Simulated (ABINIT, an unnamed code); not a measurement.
# RbHO (P2_1/m): G0W0 with ABINIT, start to end, part 2 of 3

Aim: the G0W0 gap of RbHO (P2_1/m) on LDA, step by step.

ABINIT 10.8.3; LDA and many-body steps on it, plane waves. Known limits of the many-body steps: not at the basis limit; no spin-orbit coupling; coarse k mesh.

So far. Step 2 (Ground state): The gap is indirect, with the least direct gap 0.06 eV higher.

### 3. Bands along the symmetry lines

Level of this step: DFT, LDA, plane waves, norm-conserving pseudopotentials (ABINIT).

The cheap functional maps the bands first; the places of the edges decide which points the dearer methods must see.

The input, run.abi:

```
acell 3*1.0 Angstrom
rprim 
  4.172359117500 0.000000000000 0.000000000000
  0.000000000000 4.156202050000 0.000000000000
  -1.455681873500 0.000000000000 5.771725941300
ntypat 3
znucl 37 1 8
natom 6
typat 1 1 2 2 3 3
xred 
  0.173336760000 0.250000000000 0.288281310000
  0.826663240000 0.750000000000 0.711718690000
  0.477848900000 0.250000000000 0.922349690000
  0.522151100000 0.750000000000 0.077650310000
  0.329041530000 0.250000000000 0.769892590000
  0.670958470000 0.750000000000 0.230107410000
pp_dirpath "pseudos"
pseudos "Rb.upf, H.upf, O.upf"
ecut 36
iscf -2
irdden 1
kptopt 0
nkpt 81
kpt 
  0.00000000 0.00000000 0.00000000
  0.00000000 0.06250000 0.00000000
  0.00000000 0.12500000 0.00000000
  0.00000000 0.18750000 0.00000000
  0.00000000 0.25000000 0.00000000
  0.00000000 0.31250000 0.00000000
  0.00000000 0.37500000 0.00000000
  0.00000000 0.43750000 0.00000000
  0.00000000 0.50000000 0.00000000
  0.00000000 0.50000000 0.06250000
  0.00000000 0.50000000 0.12500000
  0.00000000 0.50000000 0.18750000
  0.00000000 0.50000000 0.25000000
  0.00000000 0.50000000 0.31250000
  0.00000000 0.50000000 0.37500000
  0.00000000 0.50000000 0.43750000
  0.00000000 0.50000000 0.50000000
  0.00000000 0.43750000 0.50000000
  0.00000000 0.37500000 0.50000000
  0.00000000 0.31250000 0.50000000
  0.00000000 0.25000000 0.50000000
  0.00000000 0.18750000 0.50000000
  0.00000000 0.12500000 0.50000000
  0.00000000 0.06250000 0.50000000
  0.00000000 0.00000000 0.50000000
  0.00000000 0.00000000 0.43750000
  0.00000000 0.00000000 0.37500000
  0.00000000 0.00000000 0.31250000
  0.00000000 0.00000000 0.25000000
  0.00000000 0.00000000 0.18750000
  0.00000000 0.00000000 0.12500000
  0.00000000 0.00000000 0.06250000
  0.00000000 0.00000000 0.00000000
  -0.06250000 0.00000000 0.06250000
  -0.12500000 0.00000000 0.12500000
  -0.18750000 0.00000000 0.18750000
  -0.25000000 0.00000000 0.25000000
  -0.31250000 0.00000000 0.31250000
  -0.37500000 0.00000000 0.37500000
  -0.43750000 0.00000000 0.43750000
  -0.50000000 0.00000000 0.50000000
  -0.50000000 0.06250000 0.50000000
  -0.50000000 0.12500000 0.50000000
  -0.50000000 0.18750000 0.50000000
  -0.50000000 0.25000000 0.50000000
  -0.50000000 0.31250000 0.50000000
  -0.50000000 0.37500000 0.50000000
  -0.50000000 0.43750000 0.50000000
  -0.50000000 0.50000000 0.50000000
  -0.43750000 0.50000000 0.43750000
  -0.37500000 0.50000000 0.37500000
  -0.31250000 0.50000000 0.31250000
  -0.25000000 0.50000000 0.25000000
  -0.18750000 0.50000000 0.18750000
  -0.12500000 0.50000000 0.12500000
  -0.06250000 0.50000000 0.06250000
  0.00000000 0.50000000 0.00000000
  -0.06250000 0.50000000 0.00000000
  -0.12500000 0.50000000 0.00000000
  -0.18750000 0.50000000 0.00000000
  -0.25000000 0.50000000 0.00000000
  -0.31250000 0.50000000 0.00000000
  -0.37500000 0.50000000 0.00000000
  -0.43750000 0.50000000 0.00000000
  -0.50000000 0.50000000 0.00000000
  -0.50000000 0.43750000 0.00000000
  -0.50000000 0.37500000 0.00000000
  -0.50000000 0.31250000 0.00000000
  -0.50000000 0.25000000 0.00000000
  -0.50000000 0.18750000 0.00000000
  -0.50000000 0.12500000 0.00000000
  -0.50000000 0.06250000 0.00000000
  -0.50000000 0.00000000 0.00000000
  -0.43750000 0.00000000 0.00000000
  -0.37500000 0.00000000 0.00000000
  -0.31250000 0.00000000 0.00000000
  -0.25000000 0.00000000 0.00000000
  -0.18750000 0.00000000 0.00000000
  -0.12500000 0.00000000 0.00000000
  -0.06250000 0.00000000 0.00000000
  0.00000000 0.00000000 0.00000000
istwfk *1
nband 23
nbdbuf 2
tolwfr 1e-08
nstep 40
prtwf 0
prtvol 0
indata_prefix "in"
outdata_prefix "out"
tmpdata_prefix "tmp"
```

On the command line:

```
OMP_NUM_THREADS=1 mpirun -n 4 abinit run.abi > log
```

Numbers of over 12 decimals in the logs are rounded to 6 here.

The log of the run:

```text
.Version 10.8.3 of ABINIT. v10.8.2 released Aug 2026.

 Symmetries : space group P2_1/m (# 11); Bravais mP (primitive monocl.)
[... echo of the input left out ...]
== DATASET  1 ==================================================================
-   mpi_nproc: 4, omp_nthreads: 1 (-1 if OMP is not activated)

--- !DatasetInfo
iteration_state: {dtset: 1, }
dimensions: {natom: 6, nkpt: 81, mband: 23, nsppol: 1, nspinor: 1, nspden: 1, mpw: 7000, }
cutoff_energies: {ecut:  36.0, pawecutdg:  -1.0, }
electrons: {nelect:   3.20000000E+01, charge:   0.00000000E+00, occopt:   1.00000000E+00, tsmear:   1.00000000E-02, }

 Real(R)+Recip(G) space primitive vectors, cartesian coordinates (Bohr,Bohr^-1):
 R(1)=  7.8846160  0.0000000  0.0000000  G(1)=  0.1268293  0.0000000  0.0319875
 R(2)=  0.0000000  7.8540836  0.0000000  G(2)=  0.0000000  0.1273223  0.0000000
 R(3)= -2.7508401  0.0000000 10.9069813  G(3)=  0.0000000  0.0000000  0.0916844
 Unit cell volume ucvol=  6.7543045E+02 bohr^3
 Angles (23,13,12)=  9.00000000E+01  1.04155309E+02  9.00000000E+01 degrees

 getcut: wavevector=  0.0000  0.0000  0.0000  ngfft=  45  45  64
         ecut(hartree)=     36.000   => boxcut(ratio)=   2.06624

--- Pseudopotential description ------------------------------------------------
- Rb Generated using ONCVPSP code by D. R. Hamann
- 37.00000   9.00000  180309                  znucl, zion, pspdat
12 -1012 2 -1 2226                            pspcod,pspxc,lmax,lloc,mmax
     nproj     2     2     2
  pspatm : epsatm=   34.43095479
         --- l  ekb(1:nproj) -->
             0    9.016699   -0.508289
             1    3.217695   -0.387021
             2    1.152608   -1.054299
 pspatm: atomic psp has been read  and splines computed

- H Generated using ONCVPSP code by D. R. Hamann
-  1.00000   1.00000  180309                  znucl, zion, pspdat
12 -1012 1 -1 1180                            pspcod,pspxc,lmax,lloc,mmax
     nproj     2     1     0
  pspatm : epsatm=    0.35439867
         --- l  ekb(1:nproj) -->
[...]
1   -0.275071
 pspatm: atomic psp has been read  and splines computed

- O Generated using ONCVPSP code by D. R. Hamann
-  8.00000   6.00000  201201                  znucl, zion, pspdat
12 -1012 2 -1 926                             pspcod,pspxc,lmax,lloc,mmax
     nproj     2     2     1
  pspatm : epsatm=    6.27558587
         --- l  ekb(1:nproj) -->
[...]
2   -1.033686
 pspatm: atomic psp has been read  and splines computed

--------------------------------------------------------------------------------

================================================================================
 prteigrs : about to open file out_EIG
 Non-SCF case, kpt    1 (  0.00000  0.00000  0.00000), residuals and eigenvalues=
  4.26E-09  7.63E-09  8.81E-09  4.24E-09  2.60E-09  2.76E-09  4.42E-09  2.75E-09
[...]
-2.3461E-02 -2.2238E-02 -1.5158E-02 -1.1884E-02  1.0066E-01  1.7630E-01
  2.4466E-01  2.6230E-01  2.6243E-01  2.7980E-01  3.1097E-01

--- !ResultsGS
iteration_state: {dtset: 1, }
comment   : Summary of ground state results
lattice_vectors:
- [  7.8846160,   0.0000000,   0.0000000, ]
- [  0.0000000,   7.8540836,   0.0000000, ]
- [ -2.7508401,   0.0000000,  10.9069813, ]
lattice_lengths: [   7.88462,    7.85408,   11.24853, ]
lattice_angles: [ 90.000, 104.155,  90.000, ] # degrees, (23, 13, 12)
lattice_volume:   6.7543045E+02
convergence: {deltae:  0.000E+00, res2:  0.000E+00, residm:  9.997E-09, diffor:  0.000E+00, }
etotal    :  -8.85086030E+01
entropy   :   0.00000000E+00
fermie    :  -9.66122946E-03
cartesian_stress_tensor: null
pressure_GPa: null
xred      :
- [  1.7334E-01,   2.5000E-01,   2.8828E-01, Rb]
- [  8.2666E-01,   7.5000E-01,   7.1172E-01, Rb]
- [  4.7785E-01,   2.5000E-01,   9.2235E-01,  H]
- [  5.2215E-01,   7.5000E-01,   7.7650E-02,  H]
- [  3.2904E-01,   2.5000E-01,   7.6989E-01,  O]
- [  6.7096E-01,   7.5000E-01,   2.3011E-01,  O]
cartesian_forces: null
force_length_stats: {min: null, max: null, mean: null, }

 Integrated electronic density in atomic spheres:
 ------------------------------------------------
 Atom  Sphere_radius  Integrated_density
[...]
================================================================================

 ----iterations are completed or convergence reached----

 Mean square residual over all n,k,spin=   54.011E-10; max=  99.965E-10
 reduced coordinates (array xred) for    6 atoms
[...]
0.329041530000      0.250000000000      0.769892590000
       0.670958470000      0.750000000000      0.230107410000

 cartesian coordinates (angstrom) at end:
    1      0.303577     1.039051     1.663881
    2      2.413100     3.117152     4.107845
    3      0.651109     1.039051     5.323550
    4      2.065568     3.117152     0.448176
    5      0.252161     1.039051     4.443609
    6      2.464517     3.117152     1.328117
 length scales=  1.889726125908  1.889726125908  1.889726125908 bohr
              =  1.000000000000  1.000000000000  1.000000000000 angstroms
 prteigrs : about to open file out_EIG
 Eigenvalues (hartree) for nkpt=  81  k points:
 kpt#   1, nband= 23, wtk=  1.00000, kpt=  0.0000  0.0000  0.0000 (reduced coord)
[...]
kpt#   2, nband= 23, wtk=  1.00000, kpt=  0.0000  0.0625  0.0000 (reduced coord)
[...]
kpt#   3, nband= 23, wtk=  1.00000, kpt=  0.0000  0.1250  0.0000 (reduced coord)
[...]
kpt#  80, nband= 23, wtk=  1.00000, kpt= -0.0625  0.0000  0.0000 (reduced coord)
[...]
0.10368    0.17860    0.24521    0.26312    0.26463    0.27861    0.30100
 kpt#  81, nband= 23, wtk=  1.00000, kpt=  0.0000  0.0000  0.0000 (reduced coord)
  -0.92393   -0.91883   -0.62001   -0.61130   -0.36130   -0.34066   -0.33839   -0.33121
  -0.32815   -0.32678   -0.15724   -0.14608   -0.02346   -0.02224   -0.01516   -0.01188
   0.10066    0.17630    0.24466    0.26230    0.26243    0.27980    0.31097

== END DATASET(S) ==============================================================
================================================================================

 -outvars: echo values of variables after computation  --------
            nband          23
             nkpt          81
          spgroup          11
 [... the other variables as echoed above ...]

 Calculation completed.
```

Hardware: 4 MPI ranks of Intel Xeon 6975P-C (Granite Rapids), shared host.

Numbers from this step:

| Item | Value |
| --- | --- |
| gap | 3.002 eV |
| k of the valence top | 0, 0, 0.5 |
| k of the conduction bottom | 0, 0, 0 |
| least direct gap | 3.062 eV |

The gap is 3.002 eV, as in the run before at this level.

The electronic bands at the labelled points (eV, zero at the top of the highest filled band):

```csv
point,band 13,band 14,band 15,band 16,band 17,band 18,band 19,band 20
Γ,-0.38,-0.34,-0.15,-0.06,3.00,5.06,6.92,7.40
Z,-0.91,-0.91,-0.53,-0.53,5.67,5.67,6.45,6.45
D,-0.92,-0.92,-0.58,-0.58,5.97,5.97,7.10,7.10
B,-0.48,-0.34,-0.31,0.00,4.62,5.23,5.36,6.30
Γ,-0.38,-0.34,-0.15,-0.06,3.00,5.06,6.92,7.40
A,-1.15,-0.80,-0.76,-0.37,5.63,5.88,6.50,7.20
E,-0.46,-0.46,-0.31,-0.31,6.19,6.19,6.25,6.25
Z,-0.91,-0.91,-0.53,-0.53,5.67,5.67,6.45,6.45
C2,-0.39,-0.39,-0.24,-0.24,5.21,5.21,6.87,6.87
Y2,-0.81,-0.80,-0.78,-0.35,5.53,6.05,6.57,6.66
Γ,-0.38,-0.34,-0.15,-0.06,3.00,5.06,6.92,7.40
```

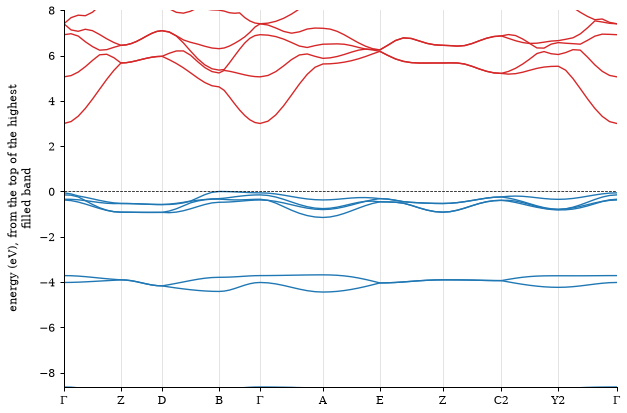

Electronic bands along the path; lines of filled and empty bands in two colours.

### 4. Empty states on the mesh, 2×2×2 mesh, 71 bands

The sums over transitions need many empty states on a uniform mesh; this step solves for them.

The input, run.abi:

```
acell 3*1.0 Angstrom
rprim 
  4.172359117500 0.000000000000 0.000000000000
  0.000000000000 4.156202050000 0.000000000000
  -1.455681873500 0.000000000000 5.771725941300
ntypat 3
znucl 37 1 8
natom 6
typat 1 1 2 2 3 3
xred 
  0.173336760000 0.250000000000 0.288281310000
  0.826663240000 0.750000000000 0.711718690000
  0.477848900000 0.250000000000 0.922349690000
  0.522151100000 0.750000000000 0.077650310000
  0.329041530000 0.250000000000 0.769892590000
  0.670958470000 0.750000000000 0.230107410000
pp_dirpath "pseudos"
pseudos "Rb.upf, H.upf, O.upf"
ecut 36
ngkpt 2 2 2
nshiftk 1
shiftk 0 0 0
kptopt 1
chksymbreak 0
iscf -2
irdden 1
istwfk *1
nband 71
nbdbuf 6
tolwfr 1e-09
nstep 60
prtvol 0
indata_prefix "in"
outdata_prefix "out"
tmpdata_prefix "tmp"
```

The log of the run:

```text
.Version 10.8.3 of ABINIT. v10.8.2 released Aug 2026.

 Symmetries : space group P2_1/m (# 11); Bravais mP (primitive monocl.)
[... echo of the input left out ...]
== DATASET  1 ==================================================================
-   mpi_nproc: 4, omp_nthreads: 1 (-1 if OMP is not activated)

--- !DatasetInfo
iteration_state: {dtset: 1, }
dimensions: {natom: 6, nkpt: 8, mband: 71, nsppol: 1, nspinor: 1, nspden: 1, mpw: 7000, }
cutoff_energies: {ecut:  36.0, pawecutdg:  -1.0, }
electrons: {nelect:   3.20000000E+01, charge:   0.00000000E+00, occopt:   1.00000000E+00, tsmear:   1.00000000E-02, }

 Real(R)+Recip(G) space primitive vectors, cartesian coordinates (Bohr,Bohr^-1):
 R(1)=  7.8846160  0.0000000  0.0000000  G(1)=  0.1268293  0.0000000  0.0319875
 R(2)=  0.0000000  7.8540836  0.0000000  G(2)=  0.0000000  0.1273223  0.0000000
 R(3)= -2.7508401  0.0000000 10.9069813  G(3)=  0.0000000  0.0000000  0.0916844
 Unit cell volume ucvol=  6.7543045E+02 bohr^3
 Angles (23,13,12)=  9.00000000E+01  1.04155309E+02  9.00000000E+01 degrees

 getcut: wavevector=  0.0000  0.0000  0.0000  ngfft=  45  45  64
         ecut(hartree)=     36.000   => boxcut(ratio)=   2.06624

--- Pseudopotential description ------------------------------------------------
- Rb Generated using ONCVPSP code by D. R. Hamann
- 37.00000   9.00000  180309                  znucl, zion, pspdat
12 -1012 2 -1 2226                            pspcod,pspxc,lmax,lloc,mmax
     nproj     2     2     2
  pspatm : epsatm=   34.43095479
         --- l  ekb(1:nproj) -->
             0    9.016699   -0.508289
             1    3.217695   -0.387021
             2    1.152608   -1.054299
 pspatm: atomic psp has been read  and splines computed

- H Generated using ONCVPSP code by D. R. Hamann
-  1.00000   1.00000  180309                  znucl, zion, pspdat
12 -1012 1 -1 1180                            pspcod,pspxc,lmax,lloc,mmax
     nproj     2     1     0
  pspatm : epsatm=    0.35439867
         --- l  ekb(1:nproj) -->
[...]
1   -0.275071
 pspatm: atomic psp has been read  and splines computed

- O Generated using ONCVPSP code by D. R. Hamann
-  8.00000   6.00000  201201                  znucl, zion, pspdat
12 -1012 2 -1 926                             pspcod,pspxc,lmax,lloc,mmax
     nproj     2     2     1
  pspatm : epsatm=    6.27558587
         --- l  ekb(1:nproj) -->
[...]
2   -1.033686
 pspatm: atomic psp has been read  and splines computed

--------------------------------------------------------------------------------

================================================================================
 prteigrs : about to open file out_EIG
 Non-SCF case, kpt    1 (  0.00000  0.00000  0.00000), residuals and eigenvalues=
  6.17E-10  7.78E-10  5.90E-10  4.22E-10  1.34E-10  3.04E-10  3.63E-10  2.65E-10
[...]
8.76E-10  7.31E-10  6.02E-08  6.48E-09  6.27E-07  1.77E-04  8.52E-04
 -9.2393E-01 -9.1883E-01 -6.2001E-01 -6.1130E-01 -3.6130E-01 -3.4066E-01
 -3.3839E-01 -3.3121E-01 -3.2815E-01 -3.2678E-01 -1.5724E-01 -1.4608E-01
 -2.3461E-02 -2.2238E-02 -1.5158E-02 -1.1884E-02  1.0066E-01  1.7630E-01
[...]
9.9988E-01  1.0460E+00  1.0624E+00  1.0870E+00  1.1056E+00  1.1147E+00
  1.1401E+00  1.1431E+00  1.1434E+00  1.1820E+00  1.1821E+00  1.1922E+00
  1.2360E+00  1.2394E+00  1.2560E+00  1.3197E+00  1.3263E+00
 prteigrs : prtvol=0 or 1, do not print more k-points.

--- !ResultsGS
iteration_state: {dtset: 1, }
comment   : Summary of ground state results
lattice_vectors:
- [  7.8846160,   0.0000000,   0.0000000, ]
- [  0.0000000,   7.8540836,   0.0000000, ]
- [ -2.7508401,   0.0000000,  10.9069813, ]
lattice_lengths: [   7.88462,    7.85408,   11.24853, ]
lattice_angles: [ 90.000, 104.155,  90.000, ] # degrees, (23, 13, 12)
lattice_volume:   6.7543045E+02
convergence: {deltae:  0.000E+00, res2:  0.000E+00, residm:  9.926E-10, diffor:  0.000E+00, }
etotal    :  -8.85086030E+01
entropy   :   0.00000000E+00
fermie    :  -9.66122946E-03
cartesian_stress_tensor: null
pressure_GPa: null
xred      :
- [  1.7334E-01,   2.5000E-01,   2.8828E-01, Rb]
- [  8.2666E-01,   7.5000E-01,   7.1172E-01, Rb]
- [  4.7785E-01,   2.5000E-01,   9.2235E-01,  H]
- [  5.2215E-01,   7.5000E-01,   7.7650E-02,  H]
- [  3.2904E-01,   2.5000E-01,   7.6989E-01,  O]
- [  6.7096E-01,   7.5000E-01,   2.3011E-01,  O]
cartesian_forces: null
force_length_stats: {min: null, max: null, mean: null, }

 Integrated electronic density in atomic spheres:
 ------------------------------------------------
 Atom  Sphere_radius  Integrated_density
[...]
================================================================================

 ----iterations are completed or convergence reached----

 Mean square residual over all n,k,spin=   41.826E-11; max=  99.258E-11
 reduced coordinates (array xred) for    6 atoms
[...]
0.329041530000      0.250000000000      0.769892590000
       0.670958470000      0.750000000000      0.230107410000

 cartesian coordinates (angstrom) at end:
    1      0.303577     1.039051     1.663881
    2      2.413100     3.117152     4.107845
    3      0.651109     1.039051     5.323550
    4      2.065568     3.117152     0.448176
    5      0.252161     1.039051     4.443609
    6      2.464517     3.117152     1.328117
 length scales=  1.889726125908  1.889726125908  1.889726125908 bohr
              =  1.000000000000  1.000000000000  1.000000000000 angstroms
 prteigrs : about to open file out_EIG
 Eigenvalues (hartree) for nkpt=   8  k points:
 kpt#   1, nband= 71, wtk=  0.12500, kpt=  0.0000  0.0000  0.0000 (reduced coord)
[...]
0.89260    0.90762    0.93107    0.94494    0.95843    0.99953    0.99988    1.04598
   1.06240    1.08704    1.10559    1.11473    1.14005    1.14312    1.14340    1.18204
   1.18214    1.19217    1.23602    1.23945    1.25599    1.31972    1.32633
 prteigrs : prtvol=0 or 1, do not print more k-points.

== END DATASET(S) ==============================================================
================================================================================

 -outvars: echo values of variables after computation  --------
            nband          71
             nkpt           8
          spgroup          11
 [... the other variables as echoed above ...]

 Calculation completed.
```

Numbers from this step:

| Item | Value |
| --- | --- |
| gap | 3.002 eV |
| k of the valence top | 0, 0, 0.5 |
| k of the conduction bottom | 0, 0, 0 |
| least direct gap | 3.062 eV |
| k points computed | 8 |
| lowest point of the top converged band, above the valence top | 31.35 eV |

On this mesh the gap is 3.002 eV.

(Continued in part 3 of 3.)

[Paths, hosts, dates, memory and timing lines, banners, echoed tables and standing remarks are left out of the program output.]

[Logs are printed without paths, hosts, clocks, repeated set-up lines and the standing remarks that a program may print on its own settings, such as how far it seeks lower states.]

[Runs of the session that timed out or met a known fault of the program may be left out.]

[Hosts, paths, dates, database ids (printed as entryN), source tags and the programs' standing remarks are cut or masked in the printed files.]

[G0W0 gaps are taken among the corrected bands and points alone; a level outside them can change the order at an edge.]

[Where the unnamed code stands beside ABINIT at settings called matched, ABINIT's density can come from a denser mesh and the files from another edition; pairs whose starting gaps differed by over 0.03 eV were left out, so agreement reads better than it is.]
